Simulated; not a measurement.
# How the magnetic order of AlNi₃ melts

AlNi₃, cubic, space group Pm3̄m (No. 221); a = 3.523 Å. Classical Heisenberg spins (648 of them), simulated by Monte Carlo with exchange couplings computed with PBEsol.

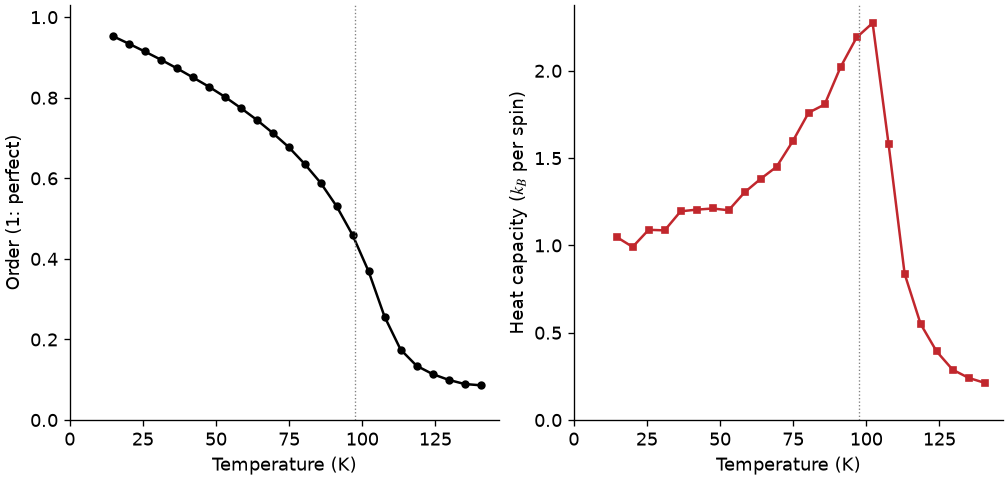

The heat capacity peaks near 97 K, where the ferromagnetic order breaks down. Mean-field theory with the same couplings puts the transition at 124 K, about 30 % higher, because it leaves out the fluctuations of neighbouring spins. Couplings and temperature belong to the order that was computed; the real material may order differently. Above the peak a little order remains because the simulated piece of crystal is finite, and the scatter of the points is statistical. Towards low temperature the heat capacity tends to one k_B per spin, not to zero: the spins are classical vectors.

Measured cost: 4.9 min on 4 threads of Intel Xeon 6975P-C (Granite Rapids), shared host (SCF, exchange couplings and bands, from a saved state, PBEsol, spin-polarised, AlNi3, 4 atoms, k-mesh 10×10×10, cutoff 420 eV). The earlier runs whose files it reads are not counted.
